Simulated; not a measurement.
**Run report: Ti$_{6}$O, single-point calculation (part 1 of 2)**

The run: single-point calculation of Ti$_{6}$O (P-31m, 56 atoms in the cell). Method and program: DFT PBE, scalar-relativistic, plane waves, PAW, no spin polarisation.

The structure derives from an entry of the Crystallography Open Database.

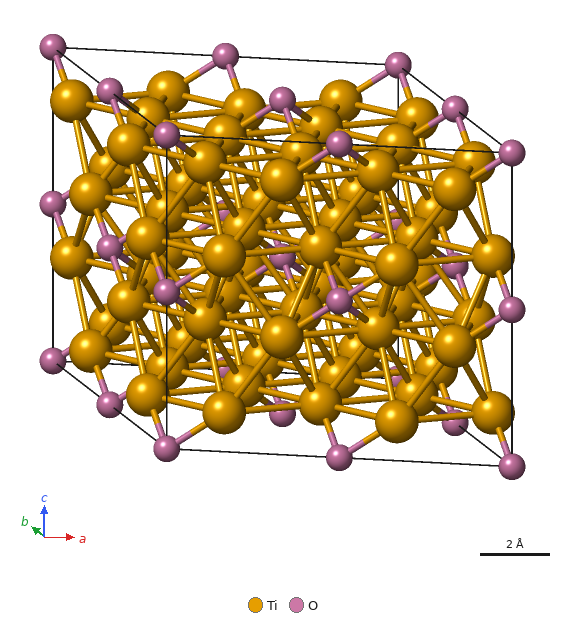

Fig. 1: The structure as given in the input (ball-and-stick view of the cell of the calculation, seen slightly off an axis). An atom can appear more than once, as a periodic image. Near neighbours in the periodic cell (some may lie outside the picture): Ti has 1 O at 2.08 Å and 12 Ti at 2.92 to 2.96 Å; O has 6 Ti at 2.08 Å.

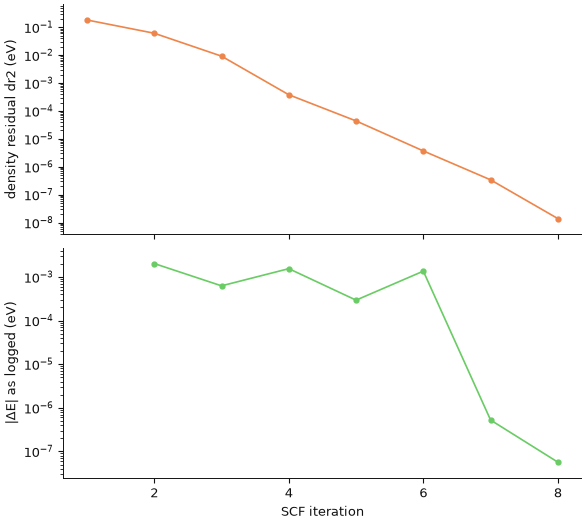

Fig. 2: Convergence of the self-consistent field: density residual dr2 and size of the energy change against the SCF iteration. The residual falls at every step.

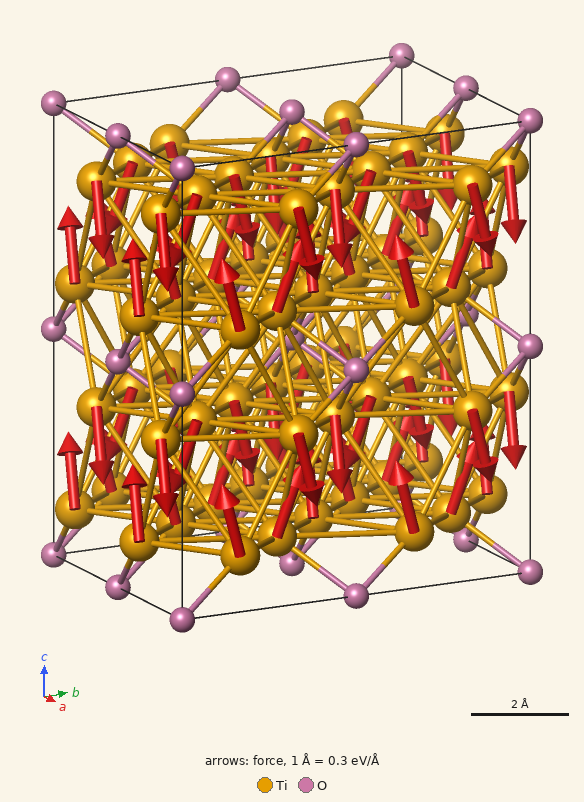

Fig. 3: Forces on the atoms as red arrows (ball-and-stick view of the cell of the calculation, seen slightly off an axis). The largest act on all 48 Ti atoms (0.50 eV/Å). Atoms are counted from 1 in the order of the input and aren't labelled in the picture. 

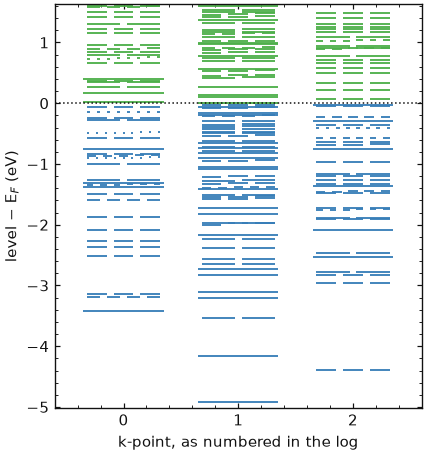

Fig. 4: Kohn–Sham levels near the Fermi level (dotted) at the few k-points that the log prints; levels within 0.02 eV of each other stand side by side. The system is metallic on the full mesh.

The input and output of the run follow.

### Input file
```yaml
crystal:
  lattice:
    - [10.26, 0.0, 0.0]
    - [-5.13, 8.885421, 0.0]
    - [0.0, 0.0, 9.48]
  atoms:
    - { symbol: Ti, position: [0.1665, 0.0, 0.125] }
    - { symbol: Ti, position: [0.1665, 0.0, 0.625] }
    - { symbol: Ti, position: [0.1665, 0.5, 0.125] }
    - { symbol: Ti, position: [0.1665, 0.5, 0.625] }
    - { symbol: Ti, position: [0.6665, 0.0, 0.125] }
    - { symbol: Ti, position: [0.6665, 0.0, 0.625] }
    - { symbol: Ti, position: [0.6665, 0.5, 0.125] }
    - { symbol: Ti, position: [0.6665, 0.5, 0.625] }
    - { symbol: Ti, position: [0.0, 0.1665, 0.125] }
    - { symbol: Ti, position: [0.0, 0.1665, 0.625] }
    - { symbol: Ti, position: [0.0, 0.6665, 0.125] }
    - { symbol: Ti, position: [0.0, 0.6665, 0.625] }
    - { symbol: Ti, position: [0.5, 0.1665, 0.125] }
    - { symbol: Ti, position: [0.5, 0.1665, 0.625] }
    - { symbol: Ti, position: [0.5, 0.6665, 0.125] }
    - { symbol: Ti, position: [0.5, 0.6665, 0.625] }
    - { symbol: Ti, position: [0.3335, 0.3335, 0.125] }
    - { symbol: Ti, position: [0.3335, 0.3335, 0.625] }
    - { symbol: Ti, position: [0.3335, 0.8335, 0.125] }
    - { symbol: Ti, position: [0.3335, 0.8335, 0.625] }
    - { symbol: Ti, position: [0.8335, 0.3335, 0.125] }
    - { symbol: Ti, position: [0.8335, 0.3335, 0.625] }
    - { symbol: Ti, position: [0.8335, 0.8335, 0.125] }
    - { symbol: Ti, position: [0.8335, 0.8335, 0.625] }
    - { symbol: Ti, position: [0.0, 0.3335, 0.375] }
    - { symbol: Ti, position: [0.0, 0.3335, 0.875] }
    - { symbol: Ti, position: [0.0, 0.8335, 0.375] }
    - { symbol: Ti, position: [0.0, 0.8335, 0.875] }
    - { symbol: Ti, position: [0.5, 0.3335, 0.375] }
    - { symbol: Ti, position: [0.5, 0.3335, 0.875] }
    - { symbol: Ti, position: [0.5, 0.8335, 0.375] }
    - { symbol: Ti, position: [0.5, 0.8335, 0.875] }
    - { symbol: Ti, position: [0.3335, 0.0, 0.375] }
    - { symbol: Ti, position: [0.3335, 0.0, 0.875] }
    - { symbol: Ti, position: [0.3335, 0.5, 0.375] }
    - { symbol: Ti, position: [0.3335, 0.5, 0.875] }
    - { symbol: Ti, position: [0.8335, 0.0, 0.375] }
    - { symbol: Ti, position: [0.8335, 0.0, 0.875] }
    - { symbol: Ti, position: [0.8335, 0.5, 0.375] }
    - { symbol: Ti, position: [0.8335, 0.5, 0.875] }
    - { symbol: Ti, position: [0.1665, 0.1665, 0.375] }
    - { symbol: Ti, position: [0.1665, 0.1665, 0.875] }
    - { symbol: Ti, position: [0.1665, 0.6665, 0.375] }
    - { symbol: Ti, position: [0.1665, 0.6665, 0.875] }
    - { symbol: Ti, position: [0.6665, 0.1665, 0.375] }
    - { symbol: Ti, position: [0.6665, 0.1665, 0.875] }
    - { symbol: Ti, position: [0.6665, 0.6665, 0.375] }
    - { symbol: Ti, position: [0.6665, 0.6665, 0.875] }
    - { symbol: O, position: [0.0, 0.0, 0.0] }
    - { symbol: O, position: [0.0, 0.0, 0.5] }
    - { symbol: O, position: [0.0, 0.5, 0.0] }
    - { symbol: O, position: [0.0, 0.5, 0.5] }
    - { symbol: O, position: [0.5, 0.0, 0.0] }
    - { symbol: O, position: [0.5, 0.0, 0.5] }
    - { symbol: O, position: [0.5, 0.5, 0.0] }
    - { symbol: O, position: [0.5, 0.5, 0.5] }
basis:
  ecutwfc: 420
  fft_grid_basis: typed
kpoints:
  mp_grid: { grid: [3, 3, 1] }
hamiltonian:
  xc: pbe
  pseudopotentials: { kind: paw }
scf:
  occupations: { method: gaussian, width: 0.05 }
output:
  forces: true
  stress: false
  eigenvalues: true
  bader: false
  write_density: true
  volumetric_format: npy
```

Launch command:
```bash
dft run input.yaml --threads 8 --pin off --max-ram 16384MiB --backend cpu --events-out ev --progress --plain --runs-dir out
```

### Output
```
Engine: dft, aarch64-unknown-linux-gnu
Pseudopotentials: kind: paw
Pseudopotential: Ti, paw, valence charge 12, recommended cutoff 420 eV (normal), Ti.paw
Pseudopotential: O, paw, valence charge 6, recommended cutoff 420 eV (normal), O.paw
Functional definition: PBE
  parameter kappa = 0.804
  parameter beta = 0.06672455060314922
  exchange = pbe_x(kappa = kappa, mu = beta*pi^2/3)
  correlation = pbe_c(beta = beta)
Crystal: 56 atoms, lattice volume = 864.239 Å³
Basis set: ecut = 420 eV, 16855 PW (Γ), exchange–correlation on 144×144×128 points (8 copies of the dense FFT grid, shifted against one another)
Bands: 375, of which v1, the nominal top of the filled ones, is band 312 counted from 1 (311 counted from 0)
Symmetry: 96 space group operations
Space group: P-31m (ITA 162), of the structure as read, at distance tolerance 9.5e-5 Å
k-points: 3 of 9
Non-local potential: Ti, projectors of the file, l = 0: 3, l = 1: 2, l = 2: 3, l = 3: 1
Non-local potential: O, projectors of the file, l = 0: 2, l = 1: 2, l = 2: 1
PAW form: soft (Blöchl's): semilocal exchange-correlation on the pseudo side does not see the compensation charge
PAW one-centre angular grid: Ti, 590 points (default); XC on 64 Gauss nodes
PAW one-centre angular grid: O, 110 points (default); XC on 64 Gauss nodes
Initial density: superposition of atomic densities (neutral atoms: chi_scale 0, normalization atom), corrected by the library's trained network
Initial wavefunctions: pseudopotential atomic-orbital guess
Functional: x = pbe(κ = 0.804, μ = 0.2195149727645171), c = pbe(β = 0.06672455060314922)
SCF iter   1: F=—  HF=-124547.517879 eV  |F-HF|=—  |Δ(HF+E_count)|=         —  Δρ=4.84e-3  dr2=1.83e-1  ethr=1.77e-3  ⟨swp⟩=7.7  Hψ=4562  notcnv=0
preconditioner: auto → Kerker (q_TF=auto, 2.584 Å⁻¹)  [metal: Δε(μ)=0.032 eV  Ē_g=3.534 eV  σ=0.050 eV  W_gap=0.35  n_scr=252 (ndim 8)  ℏωp=18.9 eV  f_vac=0.000  D(μ)=72.14/eV (n_scr^D=862)]
SCF iter   2: F=—  HF=-124547.515849 eV  |F-HF|=—  |Δ(HF+E_count)|=   2.03e-3  Δρ=2.60e-3  dr2=6.12e-2  ethr=2.93e-5  ⟨swp⟩=2.0  Hψ=1612  notcnv=0
SCF iter   3: F=—  HF=-124547.515223 eV  |F-HF|=—  |Δ(HF+E_count)|=   6.26e-4  Δρ=8.73e-4  dr2=9.24e-3  ethr=9.80e-6  ⟨swp⟩=2.0  Hψ=1239  notcnv=0
SCF iter   4: F=—  HF=-124547.513672 eV  |F-HF|=—  |Δ(HF+E_count)|=   1.55e-3  Δρ=2.03e-4  dr2=3.82e-4  ethr=1.48e-6  ⟨swp⟩=2.0  Hψ=1332  notcnv=0
SCF iter   5: F=—  HF=-124547.513378 eV  |F-HF|=—  |Δ(HF+E_count)|=   2.94e-4  Δρ=6.53e-5  dr2=4.40e-5  ethr=6.12e-8  ⟨swp⟩=2.0  Hψ=1307  notcnv=0
SCF iter   6: F=—  HF=-124547.514738 eV  |F-HF|=—  |Δ(HF+E_count)|=   1.36e-3  Δρ=1.77e-5  dr2=3.70e-6  ethr=7.06e-9  ⟨swp⟩=3.0  Hψ=1934  notcnv=0
SCF iter   7: F=—  HF=-124547.514737 eV  |F-HF|=—  |Δ(HF+E_count)|=   5.23e-7  Δρ=5.18e-6  dr2=3.40e-7  ethr=5.92e-10  ⟨swp⟩=2.0  Hψ=1304  notcnv=0
SCF iter   8: F=-124547.514737 eV  HF=-124547.514737 eV  |F-HF|=6.58e-9  |Δ(HF+E_count)|=   5.66e-8  Δρ=1.33e-6  dr2=1.39e-8  ethr=1.60e-11  ⟨swp⟩=9.3  Hψ=4198  notcnv=0
SCF 1 converged in 8 iterations: F = -124547.514737 eV  dr2 = 1.39e-8
  greatest PAW one-centre occupation: 0.999 electrons in one spin orbital (limit 2), on the Ti atom at site 7 (counted from 0), in its partial waves of l = 0
SCF converged after 8 iterations
Free energy (F): -124547.514737 eV
Harris-Foulkes:  -124547.514737 eV  (|F-HF|=6.58e-9)
Internal energy: -124547.423801 eV  (E = F + TS)
E sigma→0 (E₀):  -124547.469269 eV
Entropy (-TS):   -0.090936 eV (-1.624 meV/atom)
Fermi energy:    13.415753 eV
--- Per-component energies (eV) ---
  E_band       = -7425.018949
  E_kinetic    = 14488.343163
  E_local      = -41866.286122  (includes V_loc(G=0)·N_el)
  E_nonlocal   = 754.967162
  E_hartree    = 17146.265468
  E_xc         = -5278.201502
  E_vxc        = -6620.429156  (∫ρ·V_xc dr)
  E_paw        = -51541.905805  (= ΣΔE_a)
  E_vpaw       = -8474.147867  (= ΣTr[D̂ρ^β])
  E_aug_tail   = 0.024590  (compensation charges beyond the density's cutoff)
  E_ewald      = -58250.630755
  E_smearing   = -0.090936  (= −TS)
  E_closure    = -0.000000  (closes the sum)
  Σ components = -124547.514737   (vs F -124547.514737, Δ=0.00e0)
```

Cost: the run behind this (56 atoms in its input) took 15 s of wall time on 8 threads of Arm Neoverse V1, with a peak memory of 4.7 GiB. The host was shared with other jobs. The program was a development build.
